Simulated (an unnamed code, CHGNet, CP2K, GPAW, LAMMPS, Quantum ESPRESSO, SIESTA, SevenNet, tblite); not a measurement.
**CP2K on amorphous polyacrylonitrile (as short chains C14N4H18) at 400 K (108 atoms): settings against a plane-wave reference**

Wanted: CP2K inputs and outputs for amorphous polyacrylonitrile (as short chains C14N4H18) at 400 K (108 atoms), checked against a plane-wave reference.

Program: CP2K 2026.2. Level of theory: the method is named at each step. Results are calculated unless marked as measured.

### Step 1. The starting structure

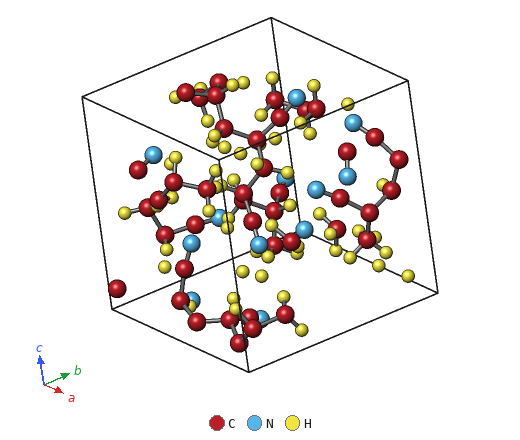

The starting structure, seen from a free direction (carbon red, nitrogen blue, hydrogen yellow). Bonds to atoms that aren't drawn are left out. Some periodic images of atoms are drawn too.

The cell holds 108 atoms: 42 C, 12 N and 54 H. Its edges and angles: a = 10.456 Å, b = 10.456 Å, c = 10.456 Å, α = 90.0°, β = 90.0°, γ = 90.0°. 3 polyacrylonitrile chains of 4 units with methyl end groups placed at random, at 1.06 g/cm³; overlaps pushed apart, then 20 ps at 800 K with MMFF94 bonds, angles, torsions, charges and radii (Halgren, J. Comput. Chem. 17, 490 (1996)) in harmonic and 12-6 forms. Snapshot after 30 ps at 400 K and fixed volume.

The yardstick, on the same geometry:

| Quantity | Value |
| --- | --- |
| method | Kohn-Sham DFT, PBE, PAW, plane waves (unnamed code); cutoff 420 eV, Γ point, fermi-dirac smearing of 0.05 eV; PAW set soft_2 |
| r.m.s. force component | 0.9482 eV/Å |
| longest force | 4.306 eV/Å |
| pressure | 2.794 GPa |
| gap (highest filled to lowest empty level) | 5.922 eV |
| SCF cycles | 10 |
| time | 4.8 s on 8 threads of Arm Neoverse V2, shared host |
| CPU time | 34 s |

### Step 2. PBE, DZVP-MOLOPT-SR, 600/50 Ry, OT DIIS

Method: Kohn-Sham DFT, PBE, GTH-PBE pseudopotentials, Gaussian and plane waves, DZVP-MOLOPT-SR-GTH, orbital transformation.

File input.inp:

```
&GLOBAL
  PROJECT cell
  RUN_TYPE ENERGY_FORCE
  PRINT_LEVEL LOW
&END GLOBAL
&FORCE_EVAL
  METHOD QS
  STRESS_TENSOR ANALYTICAL
  &DFT
    BASIS_SET_FILE_NAME BASIS_MOLOPT
    POTENTIAL_FILE_NAME GTH_POTENTIALS
    &MGRID
      CUTOFF 600
      REL_CUTOFF 50
      NGRIDS 5
    &END MGRID
    &QS
      EPS_DEFAULT 1.0E-12
    &END QS
    &SCF
      SCF_GUESS ATOMIC
      EPS_SCF 1.0E-06
      MAX_SCF 30
      &OT
        MINIMIZER DIIS
        PRECONDITIONER FULL_ALL
        ENERGY_GAP 0.001
      &END OT
      &OUTER_SCF
        EPS_SCF 1.0E-06
        MAX_SCF 8
      &END OUTER_SCF
      &PRINT
        &RESTART OFF
        &END RESTART
      &END PRINT
    &END SCF
    &XC
      &XC_FUNCTIONAL PBE
      &END XC_FUNCTIONAL
    &END XC
    &PRINT
      &MULLIKEN ON
      &END MULLIKEN
      &LOWDIN ON
      &END LOWDIN
      &HIRSHFELD ON
      &END HIRSHFELD
      &MO_CUBES
        NHOMO 1
        NLUMO 4
        WRITE_CUBE F
      &END MO_CUBES
    &END PRINT
  &END DFT
  &SUBSYS
    &CELL
      A 10.45608 0.00000 0.00000
      B 0.00000 10.45608 0.00000
      C 0.00000 0.00000 10.45608
    &END CELL
    &TOPOLOGY
      COORD_FILE_NAME structure.xyz
      COORD_FILE_FORMAT XYZ
    &END TOPOLOGY
    &KIND C
      BASIS_SET DZVP-MOLOPT-SR-GTH-q4
      POTENTIAL GTH-PBE-q4
    &END KIND
    &KIND N
      BASIS_SET DZVP-MOLOPT-SR-GTH-q5
      POTENTIAL GTH-PBE-q5
    &END KIND
    &KIND H
      BASIS_SET DZVP-MOLOPT-SR-GTH-q1
      POTENTIAL GTH-PBE-q1
    &END KIND
  &END SUBSYS
  &PRINT
    &FORCES ON
    &END FORCES
    &STRESS_TENSOR ON
    &END STRESS_TENSOR
  &END PRINT
&END FORCE_EVAL
```

File structure.xyz:

```xyz
108

C 1.17369 5.39105 8.75007
C 2.27733 5.79988 9.66612
C 3.42928 4.81387 9.74130
C 2.95667 3.56145 10.21590
N 2.60335 2.55484 0.24425
C 4.18609 4.50814 8.45667
C 4.96800 5.64189 7.71010
C 5.61136 6.59841 8.63766
N 5.98600 7.37771 9.42982
C 6.03326 5.10508 6.84622
C 5.44636 4.24266 5.72826
C 6.47890 3.84846 4.80823
N 7.21386 3.55141 3.98262
C 4.31052 4.90233 4.82172
C 4.83866 6.10060 3.98816
C 3.83498 7.16858 4.18986
N 3.09730 8.04616 4.36876
C 5.02906 5.72585 2.50089
H 0.74928 4.40306 9.01764
H 0.28618 6.07258 8.67541
H 1.62948 5.34808 7.75392
H 2.65281 6.82907 9.39102
H 1.92977 5.87433 0.23798
H 4.22530 5.24278 10.33155
H 3.49735 4.25604 7.70143
H 4.76724 3.58644 8.62135
H 4.27591 6.18833 7.08995
H 6.65488 5.91992 6.49113
H 6.62999 4.41937 7.46439
H 4.93412 3.45354 6.25315
H 3.43189 5.11825 5.47208
H 3.93577 4.23053 4.06051
H 5.75095 6.38772 4.43787
H 4.14395 5.34055 2.08829
H 5.69679 4.89982 2.45310
H 5.40161 6.62257 1.89924
C 10.30405 3.28666 5.15788
C 0.58993 2.25349 4.33927
C 0.88626 2.75497 2.88828
C 1.37445 4.09795 3.04105
N 1.68667 5.21947 3.05161
C 10.20785 2.48802 1.84529
C 9.76159 0.97660 1.58713
C 0.41092 0.16050 1.07290
N 1.16909 9.89020 0.57226
C 8.62648 0.88197 0.56515
C 7.28046 1.42903 1.11807
C 6.91513 2.70771 0.62747
N 6.41334 3.59710 0.07853
C 6.37110 0.27207 1.16554
C 4.90516 0.51130 1.68604
C 4.83353 0.99594 3.06342
N 4.84388 1.54604 4.09669
C 4.23178 9.62744 1.60083
H 9.72551 3.95459 4.50197
H 0.43131 3.86666 5.85175
[... 48 atom lines left out ...]
H 0.83450 7.32532 5.18046
H 9.71035 6.60835 2.95928
H 8.79043 7.83903 3.53876
H 10.29453 8.14623 2.81122
```

Run with:

```sh
$ OMP_NUM_THREADS=1 mpirun -np 4 cp2k.psmp -i input.inp > output.txt
```

Numbers of over 12 decimals in the logs are rounded to 6 here.

The program printed:

```text
CP2K| version string:                                       CP2K version 2026.2
 CP2K| Input file name                                                 input.inp
 GLOBAL| Basis set file name                                        BASIS_MOLOPT
 GLOBAL| Potential file name                                      GTH_POTENTIALS
 GLOBAL| Run type                                                   ENERGY_FORCE
 GLOBAL| Total number of message passing processes                             4
 GLOBAL| Number of threads for this process                                    1
 TOTAL NUMBERS AND MAXIMUM NUMBERS
  Total number of            - Atomic kinds:                                   3
                             - Atoms:                                        108
                             - Shell sets:                                   108
                             - Shells:                                       432
                             - Primitive Cartesian functions:                540
                             - Cartesian basis functions:                   1026
                             - Spherical basis functions:                    972
  Maximum angular momentum of- Orbital basis functions:                        2
                             - Local part of the GTH pseudopotential:          2
                             - Non-local part of the GTH pseudopotential:      0
 SCF PARAMETERS         Density guess:                                    ATOMIC
                        max_scf:                                              30
                        eps_scf:                                        1.00E-06
                        Outer loop SCF in use
                        eps_scf                                         1.00E-06
                        max_scf                                                8
 Extrapolation method: initial_guess
 Number of electrons:                                                        282
[... lines left out ...]
  Step     Update method      Convergence         Total energy    Change
[... lines left out ...]
  Total energy:                                              -389.921564
[... lines left out ...]
  Precond_solver : DEFAULT
  stepsize       :    0.15000000                  energy_gap     :    0.00100000
  eps_taylor     :   0.10000E-15                  max_taylor     :             4
  ----------------------------------- OT ---------------------------------------
  Step     Update method      Convergence         Total energy    Change
[...]
5 OT DIIS     0.15E+00     0.00000148      -389.9216466973 -1.86E-08
     6 OT DIIS     0.15E+00     0.00000028      -389.9216467054 -8.14E-09
  *** SCF run converged in     6 steps ***
  Electronic density on regular grids:       -281.9999999992        0.0000000008
  Core density on regular grids:              281.9999999998       -0.0000000002
  Total charge density on r-space grids:        0.0000000006
  Total charge density g-space grids:           0.0000000006
  Overlap energy of the core charge distribution:               0.000100448
  Self energy of the core charge distribution:               -934.443353
  Core Hamiltonian energy:                                    289.325839
  Hartree energy:                                             377.810169
  Exchange-correlation energy:                               -122.614403
  Total energy:                                              -389.921647
  outer SCF iter =    2 RMS gradient =   0.28E-06 energy =       -389.9216467054
  outer SCF loop converged in   2 iterations or   36 steps
 !-----------------------------------------------------------------------------!
                     Mulliken Population Analysis
 #  Atom  Element  Kind  Atomic population                           Net charge
       1     C        1          4.253125                             -0.253125
       2     C        1          4.130738                             -0.130738
       3     C        1          4.110394                             -0.110394
[...]
# Total charge                            282.000000                  0.000000
 !-----------------------------------------------------------------------------!
 !-----------------------------------------------------------------------------!
                           Hirshfeld Charges
  #Atom  Element  Kind  Ref Charge     Population                    Net charge
      1       C      1       4.000          5.258                        -1.258
      2       C      1       4.000          4.790                        -0.790
      3       C      1       4.000          4.286                        -0.286
[...]
107       H      3       1.000          0.558                         0.442
    108       H      3       1.000          0.549                         0.451
  Total Charge                                                            0.001
 !-----------------------------------------------------------------------------!
 LOWDIN POPULATION ANALYSIS
 #  Atom  Element  Kind  Atomic population                           Net charge
[...]
107     H        3          0.931251                              0.068749
     108     H        3          0.924083                              0.075917
 # Total charge                            282.000000                  0.000000
  Eigenvalues of the occupied subspace spin            1
      -0.67368292     -0.66835658     -0.66665056     -0.66360495
      -0.66249707     -0.66017785     -0.65847235     -0.65771375
      -0.65655457     -0.65365943     -0.65203914     -0.65114391
[...]
-0.10174478     -0.09980896     -0.09703947     -0.09568280
      -0.09468181
 Fermi Energy [eV] :   -2.576423
  Using OT eigensolver for additional unoccupied orbitals spin            1
  Lowest Eigenvalues of the unoccupied subspace spin            1
 OT| Eigensolver reached convergence in 275 iterations
       0.13112032      0.13540458      0.13691926      0.14148825
 HOMO - LUMO gap [eV] :    6.144388
 ENERGY| Total FORCE_EVAL ( QS ) energy [hartree]           -389.921647
 FORCES| Atomic forces [hartree/bohr]
 FORCES|   Atom     x               y               z               |f|
 FORCES|      1 -2.09004552E-02 -2.11248896E-03 -1.46416283E-02   2.56060328E-02
 FORCES|      2  1.55268413E-03  3.31996520E-02  1.11106411E-02   3.50438877E-02
 FORCES|      3  1.35217941E-02  1.60876855E-02 -2.67538536E-02   3.40208939E-02
[...]
FORCES|    107 -4.35156017E-02  2.17087589E-02  1.86484922E-03   4.86657525E-02
 FORCES|    108  3.01122771E-02  3.55452090E-02 -1.95339368E-02   5.05152037E-02
 FORCES| Sum    -4.23456518E-06 -2.56932421E-04  1.65720334E-04
 FORCES| Total atomic force                                       3.05770223E-04
 STRESS| Analytical stress tensor [bar]
 STRESS|                        x                   y                   z
 STRESS|      x        4.50416125954E+04   1.00010642739E+03  -2.55426117489E+02
 STRESS|      y        1.00010642739E+03   3.20815488932E+04   5.11064466224E+03
 STRESS|      z       -2.55426117489E+02   5.11064466224E+03   2.34551210411E+04
 STRESS| 1/3 Trace                                             3.35260941766E+04
```

Banners, paths, timers and routine set-up lines are dropped from the logs unmarked, and long logs keep their key lines alone; longer cuts are marked.

Numbers from this run, and their distance from the reference:

| Item | Value |
| --- | --- |
| r.m.s. force component | 0.9944 eV/Å |
| r.m.s. difference of force components | 173.4 meV/Å |
| longest difference of force vectors | 748 meV/Å |
| force difference over r.m.s. force | 18.29 % |
| slope of forces against the reference's | 1.033 |
| correlation of force components | 0.9852 |
| gap (highest filled to lowest empty level) | 6.144 eV |
| gap difference | 0.2224 eV |
| pressure | 3.353 GPa |
| pressure difference | 0.5587 GPa |

Length of the force difference by element (eV/Å):

```
element  atoms   mean   most
      C     42   0.25   0.75
      H     54  0.044  0.097
      N     12   0.62   0.73
```

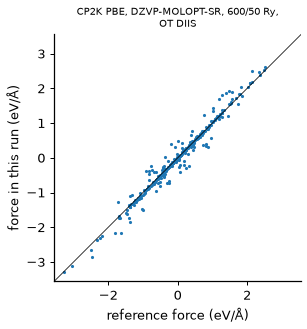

Force components against those of the reference; the line marks equality.

A closer look about H91, picked at random: 12 atoms, nearest first, numbered in the order of the input, with positions taken from that point.

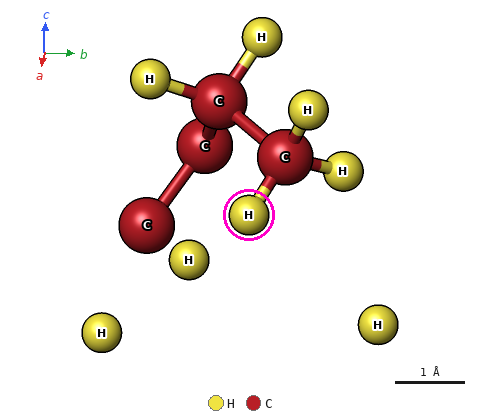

The atoms of the table, within 2.9 Å (arrows a, b, c point along x, y, z); some may hide others; the central atom is ringed.

```
atom      x      y      z  distance (Å)  bonds  Mulliken charge (e)     Fx     Fy  Fz (eV/Å)
 H91   0.00   0.00   0.00          0.00      1                 0.06   1.30   0.28      -0.95
 C73  -0.64   0.47   0.70          1.06      4                -0.22  -1.37  -0.82      -0.06
 H92  -0.23   0.80   1.61          1.81      1                 0.06   1.55   0.70       0.88
 H93  -1.24   1.31   0.30          1.82      1                 0.07   0.47  -0.07      -0.37
 C74  -1.65  -0.58   1.13          2.08      4                -0.11  -1.28   0.38       2.04
 H94  -1.31  -1.58   1.56          2.58      1                 0.10   0.07   1.38      -0.63
H102   2.48  -0.75   0.18          2.59      1                 0.12   0.57  -1.20      -0.21
 C76  -1.92  -1.58  -0.97          2.67      2                 0.38  -2.86   2.50       1.81
 C75  -2.71  -0.81   0.03          2.83      4                -0.08   2.15  -3.30       1.80
H104   1.35  -2.03  -1.46          2.84      1                 0.09   0.00  -0.14      -0.22
 H57   1.76   2.04  -0.94          2.85      1                 0.10   1.26   0.01      -1.11
 H95  -2.10   0.00   2.01          2.91      1                 0.09  -0.40  -1.15      -0.69
```

Forces lie 18 % from the reference's.

### Step 3. SCC-DFTB, OT DIIS

Method: SCC-DFTB tight binding (the program's own parameter set), orbital transformation.

File input.inp:

```
&GLOBAL
  PROJECT cell
  RUN_TYPE ENERGY_FORCE
  PRINT_LEVEL LOW
&END GLOBAL
&FORCE_EVAL
  METHOD QS
  STRESS_TENSOR ANALYTICAL
  &DFT
    &QS
      METHOD DFTB
      &DFTB
        SELF_CONSISTENT T
        DO_EWALD T
        DISPERSION F
        &PARAMETER
          PARAM_FILE_PATH DFTB/scc
          PARAM_FILE_NAME scc_parameter
        &END PARAMETER
      &END DFTB
    &END QS
    &SCF
      SCF_GUESS ATOMIC
      EPS_SCF 1.0E-06
      MAX_SCF 30
      &OT
        MINIMIZER DIIS
        PRECONDITIONER FULL_SINGLE_INVERSE
      &END OT
      &OUTER_SCF
        EPS_SCF 1.0E-06
        MAX_SCF 8
      &END OUTER_SCF
      &PRINT
        &RESTART OFF
        &END RESTART
      &END PRINT
    &END SCF
    &POISSON
      &EWALD
        EWALD_TYPE SPME
        ALPHA 0.35
        GMAX 15 15 15
      &END EWALD
    &END POISSON
    &PRINT
      &MULLIKEN ON
      &END MULLIKEN
      &MO_CUBES
        NHOMO 1
        NLUMO 4
        WRITE_CUBE F
      &END MO_CUBES
    &END PRINT
  &END DFT
  &SUBSYS
    &CELL
      A 10.45608 0.00000 0.00000
      B 0.00000 10.45608 0.00000
      C 0.00000 0.00000 10.45608
    &END CELL
    &COORD
      SCALED
      C 0.11225 0.51559 0.83684
      C 0.21780 0.55469 0.92445
      C 0.32797 0.46039 0.93164
      C 0.28277 0.34061 0.97703
      N 0.24898 0.24434 0.02336
      C 0.40035 0.43115 0.80878
      C 0.47513 0.53958 0.73738
      C 0.53666 0.63106 0.82609
      N 0.57249 0.70559 0.90185
      C 0.57701 0.48824 0.65476
      C 0.52088 0.40576 0.54784
      C 0.61963 0.36806 0.45985
      N 0.68992 0.33965 0.38089
      C 0.41225 0.46885 0.46114
      C 0.46276 0.58345 0.38142
      C 0.36677 0.68559 0.40071
      N 0.29622 0.76952 0.41782
      C 0.48097 0.54761 0.23918
      H 0.07166 0.42110 0.86243
      H 0.02737 0.58077 0.82970
[... 84 atom lines left out ...]
      H 0.07981 0.70058 0.49545
      H 0.92868 0.63201 0.28302
      H 0.84070 0.74971 0.33844
      H 0.98455 0.77909 0.26886
    &END COORD
  &END SUBSYS
  &PRINT
    &FORCES ON
    &END FORCES
    &STRESS_TENSOR ON
    &END STRESS_TENSOR
  &END PRINT
&END FORCE_EVAL
```

Run with:

```sh
$ OMP_NUM_THREADS=1 cp2k.psmp -i input.inp > output.txt
```

The program printed:

```text
CP2K| version string:                                       CP2K version 2026.2
 CP2K| Input file name                                                 input.inp
 GLOBAL| Basis set file name                                           BASIS_SET
 GLOBAL| Potential file name                                           POTENTIAL
 GLOBAL| Run type                                                   ENERGY_FORCE
 GLOBAL| Total number of message passing processes                             1
 GLOBAL| Number of threads for this process                                    1
              #####   #####        # ######  ####### ####### ######
             #     # #     #      #  #     # #          #    #     #
             #     # #           #   #     # #          #    #     #
[... lines left out ...]
 Number of electrons:                                                        282
[... lines left out ...]
  Step     Update method    Convergence         Total energy    Change
[... lines left out ...]
  Total energy:                                              -120.841722
[... lines left out ...]
  Step     Update method    Convergence         Total energy    Change
[... lines left out ...]
  *** SCF run converged in     8 steps ***
[... lines left out ...]
  Total energy:                                              -120.845604
  outer SCF iter =    2 RMS gradient =   0.58E-06 energy =       -120.8456044022
  outer SCF loop converged in   2 iterations or   38 steps
 MULLIKEN POPULATION ANALYSIS
  # Atom   Element   Kind        Atomic population                    Net charge
       1                1                 4.176373                     -0.176373
       2                1                 4.088233                     -0.088233
       3                1                 3.974452                      0.025548
[...]
107                3                 0.925706                      0.074294
     108                3                 0.912519                      0.087481
 # Total charge                         282.000000                     -0.000000
 *** implemented for TB methods.                                      ***
 ENERGY| Total FORCE_EVAL ( QS ) energy [hartree]           -120.845604
 FORCES| Atomic forces [hartree/bohr]
 FORCES|   Atom     x               y               z               |f|
 FORCES|      1 -1.42890844E-02 -4.09291639E-03 -1.26047346E-02   1.94886950E-02
 FORCES|      2  3.62749793E-03  2.30021495E-02  5.39595504E-03   2.39034297E-02
 FORCES|      3  1.81704799E-02  3.24835264E-02 -4.19554060E-02   5.60856659E-02
[...]
FORCES|    107 -4.12514083E-02  2.19001603E-02 -5.21791405E-04   4.67072583E-02
 FORCES|    108  2.76042665E-02  3.58660711E-02 -1.78115428E-02   4.86376566E-02
 FORCES| Sum     1.13450915E-15 -6.93889390E-18  2.01227923E-16
 FORCES| Total atomic force                                       1.15223776E-15
 STRESS| Analytical stress tensor [bar]
 STRESS|                        x                   y                   z
 STRESS|      x        1.56846431542E+04  -3.61843322907E+02   3.88714592934E+03
 STRESS|      y       -3.61843322907E+02   3.86495057788E+03  -7.45043662343E+02
 STRESS|      z        3.88714592934E+03  -7.45043662343E+02  -3.10309106109E+03
 STRESS| 1/3 Trace                                             5.48216755700E+03
```

Numbers from this run, and their distance from the reference:

```
r.m.s. force component                  : 1.204 eV/Å
r.m.s. difference of force components   : 639.4 meV/Å
longest difference of force vectors     : 3212 meV/Å
force difference over r.m.s. force      : 67.43 %
slope of forces against the reference's : 1.078
correlation of force components         : 0.8495
pressure                                : 0.5482 GPa
pressure difference                     : -2.246 GPa
```

Against the first run (18 %), the force difference from the reference is 67 %; the model has changed, so this is no error of the program alone.

[end of part 1 of 4]

[Also dropped from logs without a mark: logging warnings of Python, and SIESTA's first energy breakdown and zero terms.]

[Logs are printed without paths, hosts, clocks, repeated set-up lines and the standing remarks that a program may print on its own settings, such as how far it seeks lower states.]

[Hosts, paths, dates, database ids (printed as entryN), source tags and the programs' standing remarks are cut or masked in the printed files.]

[The MMFF94 radii named for the starting cell were scaled by 0.96; in molecules described by MMFF94, hydrogen bound to N, O or S took a small fixed 12-6 site in their place.]

[This study's Quantum ESPRESSO runs used version 7.5.]
